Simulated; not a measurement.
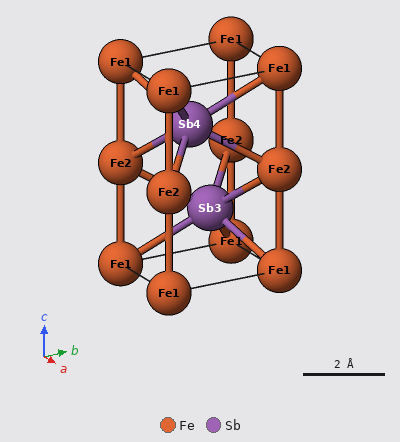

**Figure 1.** The structure (ball-and-stick view of the cell of the calculation, seen slightly off an axis; atoms are numbered from 1 in the order of the input). An atom can appear more than once, as a periodic image.

# Single-point calculation of FeSb

System: FeSb (P6₃/mmc, 4 atoms in the cell).
Method: DFT PBE, scalar-relativistic, plane waves, PAW.

The structure derives from an entry of the Crystallography Open Database. It belongs to a series of runs on one base structure; here: flat spin spiral, q = 0 GAMMA. Figures and captions count atoms from 1; the log counts them from 0 in places.

**Output**
```
Engine: dft, aarch64-unknown-linux-gnu
Pseudopotentials: kind: paw
Pseudopotential: Fe, paw, valence charge 16, recommended cutoff 420 eV (normal), Fe.paw
Pseudopotential: Sb, paw, valence charge 15, recommended cutoff 420 eV (normal), Sb.paw
Functional definition: PBE
  parameter kappa = 0.804
  parameter beta = 0.06672455060314922
  exchange = pbe_x(kappa = kappa, mu = beta*pi^2/3)
  correlation = pbe_c(beta = beta)
Crystal: 4 atoms, lattice volume = 73.232 Å³
Basis set: ecut = 420 eV, 1421 PW (Γ), exchange–correlation on 60×60×80 points (8 copies of the dense FFT grid, shifted against one another)
Bands: 76, of which v1, the nominal top of the filled ones, is band 62 counted from 1 (61 counted from 0)
Symmetry: 24 space group operations
k-points: 70 of 800
Spin spiral: q = (0, 0, 0) of the reciprocal vectors; moments are told in the frame that turns with it, a site's in that at the site
Non-local potential: Fe, projectors of the file, l = 0: 3, l = 1: 2, l = 2: 3, l = 3: 1
Non-local potential: Sb, projectors of the file, l = 0: 2, l = 1: 2, l = 2: 2, l = 3: 2
PAW form: soft (Blöchl's): semilocal exchange-correlation on the pseudo side does not see the compensation charge
PAW one-centre angular grid: Fe, 590 points (default); XC on 64 Gauss nodes
PAW one-centre angular grid: Sb, 590 points (default); XC on 64 Gauss nodes
Initial density: superposition of atomic densities (chi_scale 0.1, normalization cell)
Starting moments: Σ|m| = 3.44 μB on 2 of 4 sites
Initial wavefunctions: pseudopotential atomic-orbital guess
Functional: x = pbe(κ = 0.804, μ = 0.2195149727645171), c = pbe(β = 0.06672455060314922)
SCF iter   1: F=—  HF=-21932.245941 eV  |F-HF|=—  |Δ(HF+E_count)|=         —  Δρ=1.40e-1  dr2=2.04e1  dr2_m=5.04e-1  ethr=3.10e-3  |M|=2.17e0 ∫|m|=2.54e0 μB  |m|>n=0.0e0 m-floor=0.0e0 τ_xc=0.0e0 mc-row=0.0e0  β_m=0.30  ⟨swp⟩=5.9  Hψ=18971  notcnv=0  defer=12
preconditioner: auto → Kerker (q_TF=auto, 2.654 Å⁻¹)  [metal: Δε(μ)=0.010 eV  Ē_g=16.589 eV  σ=0.050 eV  W_gap=0.11  n_scr=22 (ndim 8)  ℏωp=29.4 eV  f_vac=0.000  D(μ)=4.06/eV (n_scr^D=40)]
spin=Noncollinear: Kerker preconditioning applied to the charge; magnetization (m_x, m_y, m_z) channels mix plain (no charge-response kernel on spin).
SCF iter   2: F=—  HF=-21930.417343 eV  |F-HF|=—  |Δ(HF+E_count)|=    1.83e0  Δρ=7.79e-2  dr2=2.37e0  dr2_m=4.63e-2  ethr=3.10e-3  |M|=2.76e0 ∫|m|=3.15e0 μB  |m|>n=0.0e0 m-floor=0.0e0 τ_xc=7.5e-9 mc-row=0.0e0  β_m=1.00  ⟨swp⟩=3.0  Hψ=11211  notcnv=0  defer=477
SCF iter   3: F=—  HF=-21930.088439 eV  |F-HF|=—  |Δ(HF+E_count)|=   3.29e-1  Δρ=3.26e-2  dr2=1.22e0  dr2_m=3.69e-3  ethr=3.10e-3  |M|=2.60e0 ∫|m|=3.15e0 μB  |m|>n=0.0e0 m-floor=0.0e0 τ_xc=9.2e-9 mc-row=0.0e0  β_m=0.30  ⟨swp⟩=2.2  Hψ=7739  notcnv=0  defer=471
SCF iter   4: F=—  HF=-21929.778692 eV  |F-HF|=—  |Δ(HF+E_count)|=   3.10e-1  Δρ=1.68e-2  dr2=4.86e-2  dr2_m=4.72e-2  ethr=1.97e-3  |M|=2.84e0 ∫|m|=3.38e0 μB  |m|>n=0.0e0 m-floor=0.0e0 τ_xc=1.0e-8 mc-row=0.0e0  β_m=1.00  ⟨swp⟩=2.7  Hψ=10129  notcnv=0  defer=471
SCF iter   5: F=—  HF=-21929.749015 eV  |F-HF|=—  |Δ(HF+E_count)|=   2.97e-2  Δρ=8.87e-3  dr2=5.05e-2  dr2_m=1.57e-3  ethr=7.83e-5  |M|=2.87e0 ∫|m|=3.44e0 μB  |m|>n=0.0e0 m-floor=0.0e0 τ_xc=1.1e-8 mc-row=0.0e0  β_m=1.00  ⟨swp⟩=2.4  Hψ=10789  notcnv=0  defer=447
SCF iter   6: F=—  HF=-21929.749324 eV  |F-HF|=—  |Δ(HF+E_count)|=   3.09e-4  Δρ=5.30e-3  dr2=7.39e-3  dr2_m=1.76e-3  ethr=7.83e-5  |M|=2.82e0 ∫|m|=3.42e0 μB  |m|>n=0.0e0 m-floor=0.0e0 τ_xc=1.2e-8 mc-row=0.0e0  β_m=0.30  ⟨swp⟩=3.0  Hψ=9737  notcnv=0  defer=447
Mixer restart at iter 6: flushing history
spin-set hold released at iteration 6 (site moments contracting): the magnetisation degrees of freedom join the quasi-Newton model from the next iteration; the mixer history was flushed
SCF iter   7: F=—  HF=-21929.756699 eV  |F-HF|=—  |Δ(HF+E_count)|=   7.38e-3  Δρ=2.97e-3  dr2=3.51e-3  dr2_m=5.33e-4  ethr=1.19e-5  |M|=2.83e0 ∫|m|=3.43e0 μB  |m|>n=0.0e0 m-floor=0.0e0 τ_xc=1.1e-8 mc-row=0.0e0  β_m=0.59  ⟨swp⟩=1.5  Hψ=5055  notcnv=0  defer=447
SCF iter   8: F=—  HF=-21929.766538 eV  |F-HF|=—  |Δ(HF+E_count)|=   9.84e-3  Δρ=1.43e-3  dr2=7.22e-4  dr2_m=3.43e-4  ethr=5.65e-6  |M|=2.84e0 ∫|m|=3.46e0 μB  |m|>n=0.0e0 m-floor=0.0e0 τ_xc=4.6e-8 mc-row=0.0e0  β_m=0.80  ⟨swp⟩=2.0  Hψ=9647  notcnv=0  defer=447
SCF iter   9: F=—  HF=-21929.767299 eV  |F-HF|=—  |Δ(HF+E_count)|=   7.61e-4  Δρ=1.36e-3  dr2=1.08e-3  dr2_m=1.88e-4  ethr=1.16e-6  |M|=2.86e0 ∫|m|=3.49e0 μB  |m|>n=0.0e0 m-floor=0.0e0 τ_xc=4.1e-8 mc-row=0.0e0  β_m=0.90  ⟨swp⟩=2.0  Hψ=6864  notcnv=0  defer=447
SCF iter  10: F=—  HF=-21929.767448 eV  |F-HF|=—  |Δ(HF+E_count)|=   1.49e-4  Δρ=1.56e-3  dr2=1.53e-3  dr2_m=2.23e-5  ethr=1.16e-6  |M|=2.86e0 ∫|m|=3.49e0 μB  |m|>n=0.0e0 m-floor=0.0e0 τ_xc=3.1e-8 mc-row=0.0e0  β_m=0.71  ⟨swp⟩=2.0  Hψ=9503  notcnv=0  defer=447
SCF iter  11: F=—  HF=-21929.767282 eV  |F-HF|=—  |Δ(HF+E_count)|=   1.66e-4  Δρ=3.86e-4  dr2=8.77e-5  dr2_m=2.00e-5  ethr=1.16e-6  |M|=2.87e0 ∫|m|=3.49e0 μB  |m|>n=0.0e0 m-floor=0.0e0 τ_xc=2.1e-8 mc-row=0.0e0  β_m=0.85  ⟨swp⟩=2.0  Hψ=6165  notcnv=0  defer=447
SCF iter  12: F=—  HF=-21929.767245 eV  |F-HF|=—  |Δ(HF+E_count)|=   3.71e-5  Δρ=2.41e-4  dr2=3.36e-5  dr2_m=7.06e-6  ethr=1.42e-7  |M|=2.87e0 ∫|m|=3.50e0 μB  |m|>n=0.0e0 m-floor=0.0e0 τ_xc=2.8e-8 mc-row=0.0e0  β_m=0.93  ⟨swp⟩=2.0  Hψ=5905  notcnv=0  defer=447
SCF iter  13: F=—  HF=-21929.767247 eV  |F-HF|=—  |Δ(HF+E_count)|=   1.54e-6  Δρ=9.98e-5  dr2=2.60e-6  dr2_m=1.67e-6  ethr=5.41e-8  |M|=2.88e0 ∫|m|=3.51e0 μB  |m|>n=0.0e0 m-floor=0.0e0 τ_xc=4.6e-8 mc-row=0.0e0  β_m=0.96  ⟨swp⟩=2.0  Hψ=5921  notcnv=0  defer=447
SCF iter  14: F=—  HF=-21929.767248 eV  |F-HF|=—  |Δ(HF+E_count)|=   1.55e-6  Δρ=1.06e-4  dr2=8.60e-6  dr2_m=4.94e-7  ethr=4.19e-9  |M|=2.88e0 ∫|m|=3.51e0 μB  |m|>n=0.0e0 m-floor=0.0e0 τ_xc=4.0e-8 mc-row=0.0e0  β_m=0.96  ⟨swp⟩=2.0  Hψ=9287  notcnv=0  defer=443
SCF iter  15: F=—  HF=-21929.767248 eV  |F-HF|=—  |Δ(HF+E_count)|=   3.65e-7  Δρ=4.07e-5  dr2=9.46e-7  dr2_m=8.43e-8  ethr=4.19e-9  |M|=2.88e0 ∫|m|=3.51e0 μB  |m|>n=0.0e0 m-floor=0.0e0 τ_xc=5.9e-8 mc-row=0.0e0  β_m=0.98  ⟨swp⟩=2.0  Hψ=8802  notcnv=0  defer=443
SCF iter  16: F=-21929.767248 eV  HF=-21929.767248 eV  |F-HF|=2.36e-9  |Δ(HF+E_count)|=   6.22e-9  Δρ=7.56e-6  dr2=1.85e-8  dr2_m=9.59e-9  ethr=1.61e-10  |M|=2.88e0 ∫|m|=3.51e0 μB  |m|>n=0.0e0 m-floor=0.0e0 τ_xc=2.4e-9 mc-row=0.0e0  ⟨swp⟩=10.1  Hψ=24215  notcnv=0
SCF 1 converged in 16 iterations: F = -21929.767248 eV  dr2 = 1.85e-8
  greatest PAW one-centre occupation: 1.001 electrons in one spin orbital (limit 2), on the Fe atom at site 0 (counted from 0), in its partial waves of l = 1
```

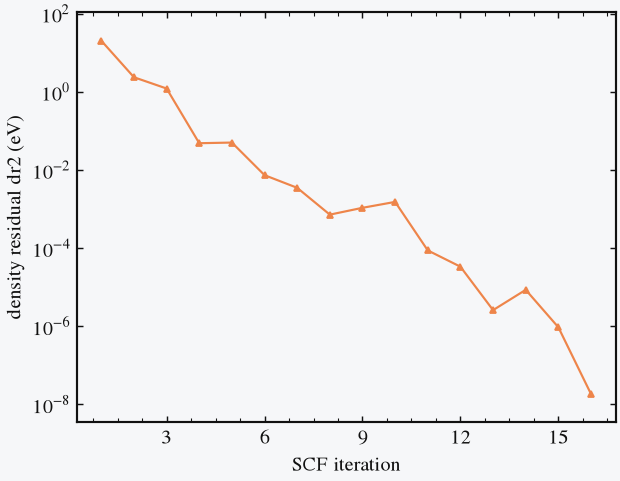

**Figure 2.** Convergence of the self-consistent field: density residual dr2 against the SCF iteration. The residual comes down, with one marked jump up, by a factor of about 3, at step 14.

```
SCF converged after 16 iterations
Magnetization: |M| = 2.8831 μB,  M = (+2.8831, +0.0000, +0.0000) μB
Absolute magnetization: 3.5150 μB (∫|m|, with the PAW one-centre terms)
  site 0: m = (+1.5669, +0.0000, +0.0000) μB, |m| = 1.5669 μB  (R = 1.06 Å)
  site 1: m = (+1.5669, +0.0000, +0.0000) μB, |m| = 1.5669 μB  (R = 1.06 Å)
  site 2: m = (-0.0683, -0.0000, +0.0000) μB, |m| = 0.0683 μB  (R = 1.10 Å)
  site 3: m = (-0.0683, -0.0000, +0.0000) μB, |m| = 0.0683 μB  (R = 1.10 Å)
Free energy (F): -21929.767248 eV
Harris-Foulkes:  -21929.767248 eV  (|F-HF|=2.36e-9)
Internal energy: -21929.760301 eV  (E = F + TS)
E sigma→0 (E₀):  -21929.763775 eV
Entropy (-TS):   -0.006946 eV (-1.737 meV/atom)
Fermi energy:    14.261400 eV
--- Per-component energies (eV) ---
  E_band       = -762.813186
  E_kinetic    = 1120.232376
  E_local      = -7976.579668  (includes V_loc(G=0)·N_el)
  E_nonlocal   = 1168.042073
  E_hartree    = 3510.520194
  E_xc         = -512.640803
  E_vxc        = -496.414736  (∫ρ·V_xc dr)
  E_paw        = -11890.354501  (= ΣΔE_a)
  E_vpaw       = -1599.131224  (= ΣTr[D̂ρ^β])
  E_aug_tail   = 0.001692  (compensation charges beyond the density's cutoff)
  E_ewald      = -7348.981664
  E_smearing   = -0.006946  (= −TS)
  E_closure    = -0.000000  (closes the sum)
  Σ components = -21929.767248   (vs F -21929.767248, Δ=0.00e0)
--- Forces (eV/Å), atoms counted from 1 ---
  atom   1  Fe    -0.00000000    -0.00000000     0.00000000
  atom   2  Fe     0.00000000    -0.00000000    -0.00000000
  atom   3  Sb     0.00000000     0.00000000     0.00000000
  atom   4  Sb    -0.00000000    -0.00000000    -0.00000000
  max |Σ_I F_I| component: 1.16e-18 eV/Å
--- Band table (eV; the first three rows and the last of 70) ---
  k-point 0: bands = ["-73.2402", "-73.2197", "-71.4749", "-71.4532", "-39.5929", "-39.4069", "-39.2272", "-39.2272", "-39.2077", "-39.2077", "-37.7335", "-37.5736", "-37.5736", "-37.5527", "-37.5527", "-37.5303", "-14.7441", "-14.7441", "-14.7328", "-14.7277", "-14.7277", "-14.7171", "-14.7129", "-14.6974", "-14.6914", "-14.6914", "-14.6754", "-14.6754", "-14.6706", "-14.6706", "-14.6687", "-14.6687", "-14.6492", "-14.6492", "-14.6475", "-14.6475", "1.9339", "1.9851", "6.2145", "6.3134", "8.6922", "8.8018", "10.4796", "10.4796", "11.1294", "11.1294", "11.3152", "11.7987", "11.7987", "12.1594", "12.6669", "12.6669", "13.2241", "13.2241", "13.2412", "13.2412", "13.8893", "13.8893", "14.9000", "14.9000", "14.9071", "14.9071", "15.0613", "15.1726", "15.1726", "16.2021", "17.1092", "17.1092", "17.2432", "17.3070", "17.8544", "17.8544", "18.0397", "18.1435", "19.7181", "20.1943"]
  k-point 1: bands = ["-73.2394", "-73.2205", "-71.4740", "-71.4540", "-39.5859", "-39.4141", "-39.2265", "-39.2265", "-39.2085", "-39.2085", "-37.7258", "-37.5728", "-37.5728", "-37.5535", "-37.5535", "-37.5381", "-14.7427", "-14.7427", "-14.7321", "-14.7262", "-14.7262", "-14.7176", "-14.7122", "-14.6979", "-14.6953", "-14.6953", "-14.6789", "-14.6789", "-14.6686", "-14.6686", "-14.6682", "-14.6682", "-14.6476", "-14.6476", "-14.6470", "-14.6470", "2.0213", "2.0727", "5.7507", "5.8287", "9.2549", "9.3575", "10.5374", "10.5374", "11.1940", "11.1940", "11.3842", "11.8406", "11.8406", "12.2314", "12.5430", "12.5430", "13.1109", "13.1109", "13.2712", "13.2712", "13.6402", "13.6402", "14.6983", "14.6983", "14.9106", "15.1348", "15.1348", "15.5732", "15.5732", "15.9354", "17.0965", "17.0965", "17.5216", "17.5472", "17.5905", "17.6697", "17.8340", "17.8340", "19.8995", "20.3609"]
  k-point 2: bands = ["-73.2371", "-73.2227", "-71.4717", "-71.4563", "-39.5659", "-39.4344", "-39.2244", "-39.2244", "-39.2106", "-39.2106", "-37.7040", "-37.5706", "-37.5706", "-37.5603", "-37.5558", "-37.5558", "-14.7387", "-14.7387", "-14.7302", "-14.7221", "-14.7221", "-14.7191", "-14.7104", "-14.7038", "-14.7038", "-14.6994", "-14.6872", "-14.6872", "-14.6668", "-14.6668", "-14.6656", "-14.6656", "-14.6457", "-14.6457", "-14.6449", "-14.6449", "2.2824", "2.3341", "4.8930", "4.9553", "10.3254", "10.4676", "10.7077", "10.7077", "11.3847", "11.3847", "11.5720", "11.9621", "11.9621", "12.2018", "12.2018", "12.4223", "12.8777", "12.8777", "13.1334", "13.1334", "13.4083", "13.4083", "14.4592", "14.4592", "14.5916", "15.4494", "15.6293", "15.6293", "16.1769", "16.1769", "16.6326", "16.6877", "17.0435", "17.0435", "17.7587", "17.7587", "18.0808", "18.1869", "20.1427", "20.2654"]
  k-point 69: bands = ["-73.2299", "-73.2299", "-71.4640", "-71.4640", "-39.5002", "-39.5002", "-39.2183", "-39.2183", "-39.2180", "-39.2180", "-37.6322", "-37.6322", "-37.5642", "-37.5642", "-37.5637", "-37.5637", "-14.7362", "-14.7362", "-14.7210", "-14.7210", "-14.7183", "-14.7183", "-14.7047", "-14.7047", "-14.7026", "-14.7026", "-14.6846", "-14.6846", "-14.6653", "-14.6653", "-14.6625", "-14.6625", "-14.6441", "-14.6441", "-14.6413", "-14.6413", "4.9280", "4.9280", "4.9770", "4.9770", "9.0752", "9.0752", "9.1356", "9.1356", "9.9792", "9.9792", "10.0749", "10.0749", "11.8078", "11.8078", "12.5108", "12.5108", "12.6384", "12.6384", "12.8703", "12.8703", "13.1881", "13.1881", "13.5037", "13.5037", "13.6048", "13.6048", "14.0631", "14.0631", "14.6585", "14.6585", "14.9429", "14.9429", "18.6421", "18.6421", "19.0871", "19.0871", "21.4939", "21.4939", "21.6219", "21.6219"]
--- Löwdin populations: 4 sites ---
  site symbol       q [e]
     0     Fe     15.7350
     1     Fe     15.7350
     2     Sb     15.0464
     3     Sb     15.0464
  spilling = 0.007052 (of n_electrons = 62.000000)
```

**File populations.tsv**
```
# site	symbol	l	j	q
# orbitals = lowdin
# n_electrons = 62.000000
# spilling = 0.007052
0	Fe	0_3S	-	1.984478
0	Fe	0_4S	-	0.648881
0	Fe	1_3P	-	5.995815
0	Fe	2_3D	-	7.105808
1	Fe	0_3S	-	1.984478
1	Fe	0_4S	-	0.648881
1	Fe	1_3P	-	5.995815
1	Fe	2_3D	-	7.105808
2	Sb	0_5S	-	1.677555
2	Sb	1_5P	-	3.372074
2	Sb	2_4D	-	9.996784
3	Sb	0_5S	-	1.677555
3	Sb	1_5P	-	3.372074
3	Sb	2_4D	-	9.996784
```

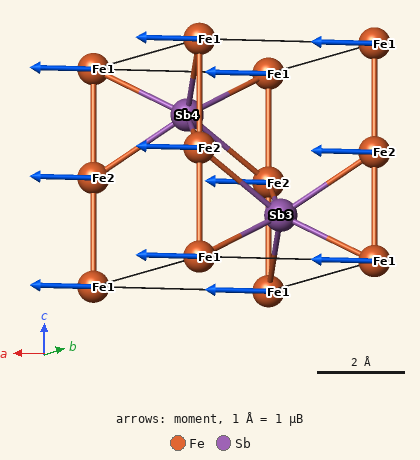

**Figure 3.** Magnetic moments of the sites as blue arrows (ball-and-stick view of the cell of the calculation, seen at an oblique angle; atoms are numbered from 1 in the order of the input); small moments hardly show. Site moments: Fe1, Fe2 (1.49 μB); Sb3, Sb4 (0.05 μB). They are counted near the atoms and needn't add up to the moment of the cell.

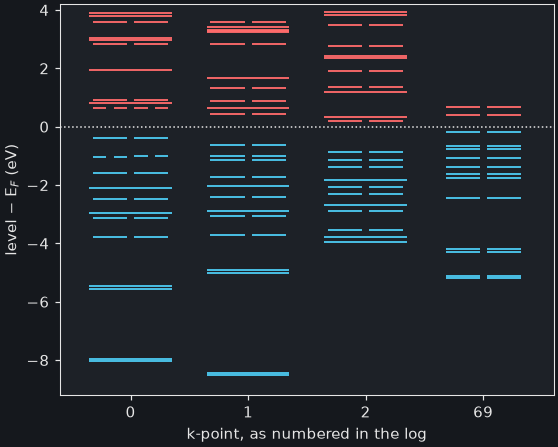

**Figure 4.** Kohn–Sham levels near the Fermi level (dotted) at the few k-points that the log prints; levels within 0.02 eV of each other stand side by side. The system is metallic on the full mesh.

This output came from the following input.

**The input**
```yaml
crystal:
  lattice:
    - [4.0599984408, -1.0e-10, 0.0]
    - [-2.0299992203, 3.5160617891, 0.0]
    - [0.0, 0.0, 5.1299997475]
  atoms:
    - { symbol: Fe, position: [0.0, 0.0, 0.0], spin: 1.72, spin_axis: [1.0, 0.0, 0.0] }
    - { symbol: Fe, position: [0.0, 0.0, 0.5], spin: 1.72, spin_axis: [1.0, 0.0, 0.0] }
    - { symbol: Sb, position: [0.3333333333, 0.6666666667, 0.25] }
    - { symbol: Sb, position: [0.6666666667, 0.3333333333, 0.75] }
basis:
  ecutwfc: 420
  ecutrho_ratio: 4
kpoints:
  mp_grid: { grid: [10, 10, 8] }
hamiltonian:
  xc: pbe
scf:
  occupations: { method: gaussian, width: 0.05 }
output:
  forces: true
  stress: false
  eigenvalues: true
  populations: true
magnetization:
  noncollinear: true
  spin_orbit: false
  spin_spiral: { q: [0, 0, 0] }
```

Run as:
```bash
dft run input.yaml --threads 4 --pin off --max-ram 9216MiB --backend cpu --events-out ev --progress --plain --runs-dir out
```

**Results in brief**

```json
{"quantity": "outcome", "value": "converged"}
{"quantity": "space group (tolerance 0.01 Å)", "value": "P6₃/mmc (194)"}
{"quantity": "electrons treated", "value": "62"}
{"quantity": "free energy", "value": "−21929.7672 eV"}
{"quantity": "Fermi energy", "value": "14.261 eV"}
{"quantity": "gap on the k-point mesh", "value": "none (metallic)"}
{"quantity": "net moment of the cell", "value": "2.88 μB"}
{"quantity": "integrated absolute moment", "value": "3.52 μB"}
{"quantity": "largest force (length of the vector)", "value": "under 0.001 eV/Å"}
{"quantity": "hardware", "value": "4 threads of Arm Neoverse V1, 24 GiB of memory available, shared host"}
{"quantity": "wall time", "value": "63 s (CPU time 4.2 min)"}
{"quantity": "peak memory", "value": "1.1 GiB"}
```
